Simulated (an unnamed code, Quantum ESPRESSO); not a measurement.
# Bilayer T-MoS2: surface electronic structure

Aim: the bands that angle-resolved photoemission would see on bilayer T-MoS2, and the vacuum level.

Main program and level: the unnamed code and Quantum ESPRESSO 7.5; DFT, LDA, plane-wave PAW, default files, scalar-relativistic, in the first sound run; inputs show where later runs differ.

The database entry behind the starting cell has ideal inner coordinates that were not refined, so it need not match the best structure at ambient conditions.

**1. Set-up**

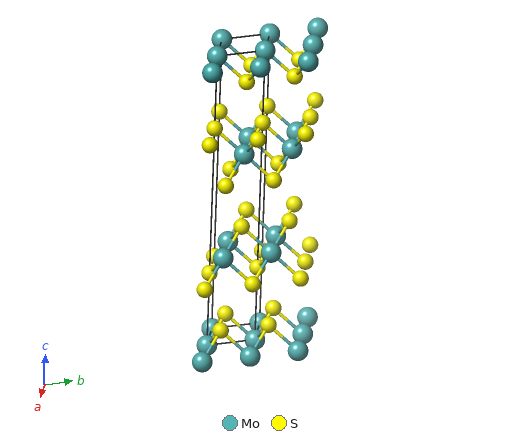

Start, viewed slightly off an axis; molybdenum teal, sulfur yellow. 2×2×1 cells are drawn. This picture shows the conventional cell, with its axes. Bonds to atoms that aren't drawn are left out. Some periodic images of atoms are drawn too.

**2. The crystal that the slab is cut from**

The crystal itself, as given and without relaxation, is the reference for what the surface changes.

input.yaml reads:

```yaml
crystal:
  lattice:
    - [1.5855, 0.9153888518, 6.1149966667]
    - [-1.5855, 0.9153888518, 6.1149966667]
    - [0.0, -1.8307777036, 6.1149966667]
  atoms:
    - { symbol: Mo, position: [0.0, 0.0, 0.0] }
    - { symbol: S, position: [0.25, 0.25, 0.25] }
    - { symbol: S, position: [0.75, 0.75, 0.75] }
kpoints:
  mp_grid: { grid: [10, 10, 10] }
scf:
  occupations: { method: fermi_dirac, width: 0.02 }
  n_extra_bands: 12
hamiltonian:
  xc: lda
  pseudopotentials: { kind: paw }
output:
  forces: true
  stress: true
  efg: { contact_densities: true }
  dos:
    projected: true
    de: 0.05
    e_range: [-30, 12]
    nscf_kmesh: { grid: [14, 14, 14] }
```

Launch:

```bash
$ dft run input.yaml --threads 8 --pin off --max-ram 14336MiB --backend cpu --events-out ev --progress --plain --runs-dir out
```

Numbers of over 12 decimals in the logs are rounded to 6 here.

The log of the run:

```text
basis.fft_grid_basis auto: the FFT boxes are laid along the combinations [[1, 0, -1], [0, 1, -1], [0, 0, 1]] of the cell's own vectors, 3.171, 3.171 and 6.383 Å long. The dense box has 24×24×45 points. Along the cell's own vectors, as sized, it would have 45×45×45, 3.52 times as many. Of the 12 symmetry operations that the crystal satisfies within crystal.symmetry.tolerance (time reversal apart; of a slab, those that [...]
scf.n_extra_bands = 12 over 13 filled bands (N_el = 26.0): the run solves 25 bands
Mo: output.efg is read without spin–orbit coupling, which moves field gradients at and beside such atoms by some per cent and up to a factor of two; PAW files take it under magnetization.noncollinear and magnetization.spin_orbit
Engine: dft, aarch64-unknown-linux-gnu
Pseudopotentials: kind: paw
Pseudopotential: Mo, paw, valence charge 14, recommended cutoff 420 eV (normal), Mo.paw
Pseudopotential: S, paw, valence charge 6, recommended cutoff 420 eV (normal), S.paw
Functional definition: SPW92
  exchange = slater_x
  correlation = pw_c
Crystal: 3 atoms, lattice volume = 53.250 Å³
Basis set: ecut = 420 eV, 1023 PW (Γ), FFT grids on a1−a3, a2−a3, a3
Bands: 25, of which v1, the nominal top of the filled ones, is band 13 counted from 1 (12 counted from 0)
Symmetry: 12 space group operations
Space group: R-3m (ITA 166), of the structure as read, at distance tolerance 3.8e-5 Å
k-points: 116 of 1000
Non-local potential: Mo, projectors of the file, l = 0: 3, l = 1: 2, l = 2: 2, l = 3: 1
Non-local potential: S, projectors of the file, l = 0: 2, l = 1: 2, l = 2: 2
PAW form: soft (Blöchl's): semilocal exchange-correlation on the pseudo side does not see the compensation charge
PAW frozen core: Mo, regenerated for the run's functional, and the local potential with it (the file was generated under x = pbe(κ = 0.804, μ = 0.219515), c = pbe(β = 0.066725))
PAW frozen core: S, regenerated for the run's functional, and the local potential with it (the file was generated under x = pbe(κ = 0.804, μ = 0.219515), c = pbe(β = 0.066725))
PAW one-centre angular grid: Mo, 590 points (default); XC on 64 Gauss nodes
PAW one-centre angular grid: S, 110 points (default); XC on 64 Gauss nodes
Initial density: superposition of atomic densities (neutral atoms: chi_scale 0, normalization atom), corrected by the library's trained network
Initial wavefunctions: pseudopotential atomic-orbital guess
Functional: x = slater, c = lda
SCF iter   1: F=—  HF=-6584.045373 eV  |F-HF|=—  |Δ(HF+E_count)|=         —  Δρ=7.44e-3  dr2=1.56e-2  ethr=1.77e-3  ⟨swp⟩=6.3  Hψ=15825  notcnv=0  defer=112
preconditioner: auto → LDOS  [metal: Δε(μ)=0.004 eV  Ē_g=13.184 eV  σ=0.020 eV  W_gap=0.05  n_scr=16 (ndim 8)  ℏωp=21.6 eV  f_vac=0.014  D(μ)=0.71/eV (n_scr^D=2)  β→1.0]
SCF iter   2: F=—  HF=-6584.043479 eV  |F-HF|=—  |Δ(HF+E_count)|=   1.89e-3  Δρ=2.69e-3  dr2=7.28e-3  ethr=5.98e-5  ⟨swp⟩=2.1  Hψ=5807  notcnv=0  defer=619
SCF iter   3: F=—  HF=-6584.041667 eV  |F-HF|=—  |Δ(HF+E_count)|=   1.81e-3  Δρ=6.52e-4  dr2=8.24e-4  ethr=2.80e-5  ⟨swp⟩=2.3  Hψ=3992  notcnv=0  defer=619
SCF iter   4: F=—  HF=-6584.041483 eV  |F-HF|=—  |Δ(HF+E_count)|=   1.83e-4  Δρ=1.99e-4  dr2=1.74e-5  ethr=3.17e-6  ⟨swp⟩=2.1  Hψ=2950  notcnv=0  defer=619
SCF iter   5: F=—  HF=-6584.041477 eV  |F-HF|=—  |Δ(HF+E_count)|=   6.31e-6  Δρ=4.01e-5  dr2=1.27e-6  ethr=6.67e-8  ⟨swp⟩=2.3  Hψ=3460  notcnv=0  defer=619
SCF iter   6: F=-6584.041477 eV  HF=-6584.041477 eV  |F-HF|=6.06e-9  |Δ(HF+E_count)|=   1.60e-7  Δρ=9.10e-6  dr2=3.70e-8  ethr=3.85e-10  ⟨swp⟩=8.3  Hψ=15043  notcnv=0
SCF 1 converged in 6 iterations: F = -6584.041477 eV  dr2 = 3.70e-8
  greatest PAW one-centre occupation: 0.999 electrons in one spin orbital (limit 2), on the Mo atom at site 0 (counted from 0), in its partial waves of l = 0
NSCF: frozen V_eff on 288 k-points
SCF converged after 6 iterations
Free energy (F): -6584.041477 eV
Harris-Foulkes:  -6584.041477 eV  (|F-HF|=6.06e-9)
Internal energy: -6584.040534 eV  (E = F + TS)
E sigma→0 (E₀):  -6584.041005 eV
Entropy (-TS):   -0.000943 eV (-0.314 meV/atom)
Fermi energy:    11.007982 eV
--- Per-component energies (eV) ---
  E_band       = -160.202449
  E_kinetic    = 658.766336
  E_local      = -1986.736444  (includes V_loc(G=0)·N_el)
  E_nonlocal   = 206.652016
  E_hartree    = 762.560279
  E_xc         = -376.203794
  E_vxc        = -405.770185  (∫ρ·V_xc dr)
  E_paw        = -4226.917713  (= ΣΔE_a)
  E_vpaw       = -158.238968  (= ΣTr[D̂ρ^β])
  E_aug_tail   = 0.000025  (compensation charges beyond the density's cutoff)
  E_ewald      = -1622.940449
  E_core_change = 0.779211  (= ΣΔE_core)
  E_smearing   = -0.000943  (= −TS)
  E_closure    = 0.000000  (closes the sum)
  Σ components = -6584.041477   (vs F -6584.041477, Δ=0.00e0)
--- Forces (eV/Å), atoms counted from 1 ---
  atom   1  Mo     0.00000000     0.00000000     0.00000000
  atom   2  S      0.00000000    -0.00000000    -0.57174016
  atom   3  S     -0.00000000     0.00000000     0.57174016
  max |Σ_I F_I| component: 1.11e-16 eV/Å
--- Stress (GPa, compression-positive) ---
       -1.488816       0.000000       0.000000
        0.000000      -1.488816      -0.000000
        0.000000      -0.000000       3.205134
  P = ⅓ Tr σ = 0.0758 GPa (0.758 kbar)
--- PAW observables at the nuclei: V_zz in 10²¹ V/m², potentials from the cell's mean, atoms counted from 1 ---
  atom   1  Mo V_zz =   -11.077721   η = 0.0000   by run symmetry: allowed
            electrostatic potential = -6351.474095 V   contact ρ = 592713.794973 e/Å³
  atom   2  S  V_zz =    -5.203916   η = 0.0000   by run symmetry: allowed
            electrostatic potential = -1636.954248 V   contact ρ = 19608.091297 e/Å³
  atom   3  S  V_zz =    -5.203916   η = 0.0000   by run symmetry: allowed
            electrostatic potential = -1636.954248 V   contact ρ = 19608.091297 e/Å³
--- Band table (eV; the first three rows and the last of 116) ---
  k-point 0: bands = [... 9 lower, 9.2222, 9.6842, 9.9003, 9.9003, 10.7373, 10.7373, 14.3449, 14.3449, ... 8 higher]
  k-point 1: bands = [... 9 lower, 8.9964, 9.3659, 9.4004, 9.8113, 10.9392, 11.2397, 13.8733, 14.2347, ... 8 higher]
  k-point 2: bands = [... 9 lower, 7.4192, 8.9256, 9.2740, 9.6194, 11.2796, 11.7340, 13.6665, 14.1249, ... 8 higher]
  k-point 115: bands = [... 9 lower, 7.0273, 9.9109, 9.9109, 10.6347, 10.6347, 10.9240, 14.4607, 14.4607, ... 8 higher]
```

It took 5.5 s on 8 threads of Arm Neoverse N1, shared host; peak memory 0.53 GiB; 36 s of CPU time.

Numbers from this step:

```yaml
free_energy: -6584.0415 eV
energy_at_zero_smearing: -6584.0410 eV
smearing_term_ts: 9.43e-4 eV
fermi_energy: 11.01 eV
symmetry_operations: 12
pressure: 0.07583 GPa
zero_of_energy: Fermi level
share_of_occupied_states_in_no_projected_shell: 0.011 of the occupied states in the window
dos_at_the_fermi_level: 1.101 states/eV/cell
```

Maxima picked by a test of local sharpness, so broad peaks and shoulders can be missing; peaks within 0.45 eV of a curve's cut are left out. Valence peaks, by row:

```tsv
photon energy (eV)	binding energy (eV)	height (% of the maximum within 13 eV)	main shell	its share (%)
21.2	5.8	66.98	Mo 4d	68.69
21.2	4.2	100	Mo 4d	76.47
21.2	2.8	53.12	Mo 4d	57.59
21.2	1	61.23	Mo 4d	86
150	13.3	70.31	S 3s	85.58
150	5.75	78.56	S 3p	74.04
150	4.25	100	S 3p	65.17
150	2.85	77.65	S 3p	80.41
150	1.05	45.57	S 3p	52.58
1254	13.3	111.5	S 3s	83.91
1254	5.8	67.64	Mo 4d	56.96
1254	4.2	100	Mo 4d	64.01
1254	2.85	57.97	S 3p	47.28
1254	1	56.05	Mo 4d	78.64
1487	13.3	116.5	S 3s	85.31
1487	5.8	63.67	Mo 4d	57.09
1487	4.2	94.56	Mo 4d	63.86
1487	2.85	54.64	S 3p	46.09
1487	1	52.83	Mo 4d	78.72
5415	13.3	115.4	S 3s	93.26
5415	5.8	24.78	Mo 4d	48.61
5415	4.2	37.91	Mo 4d	52.78
5415	2.9	22.61	S 3p	37.67
5415	1	18.96	Mo 4d	72.66
```

Recipe: projected DOS times atomic cross section and asymmetry factor (unpolarised light, 54.7° from the beam), occupied states only, Fermi edge at 300 K, a Lorentzian width of 0.05 eV growing by 0.03 eV per eV of binding energy, and a resolution of 0.6 eV. Curves are cut 10 eV under the photon energy, above any shell that the free atom's threshold puts out of reach, or at the lower edge of the window: 11.2 eV at 21.2 eV, 16.6 eV at 150 eV, 16.6 eV at 1253.6 eV, 16.6 eV at 1486.7 eV and 16.6 eV at 5414.7 eV. Matrix elements of the solid and inelastic losses aren't modelled, nor non-dipole terms, which matter above 3 keV.

Share of each shell in the spectrum's area (%), by photon energy:

```tsv
shell	21.2 eV	150 eV	1253.6 eV	1486.7 eV	5414.7 eV
Mo 5s	0.0	0.4	0.9	1.1	3.6
Mo 4d	72.7	22.7	44.9	43.3	23.6
S 3s	0.0	21.5	31.3	34.0	60.5
S 3p	27.2	55.3	22.7	21.3	11.9
```

At the Fermi level the DOS is 1.10 states/eV a cell, and on the broadened curves S 3p holds 50 % of the total there.

(Part 1 of 6 ends here.)

[Logs are printed without paths, hosts, clocks, repeated set-up lines and the standing remarks that a program may print on its own settings, such as how far it seeks lower states.]

[Hosts, paths, dates, database ids (printed as entryN), source tags and the programs' standing remarks are cut or masked in the printed files.]

[Maps of the electrostatic potential energy from the unnamed code leave out the sawtooth potential of an applied field or a dipole correction, so their vacuum need not be flat; work functions include it.]
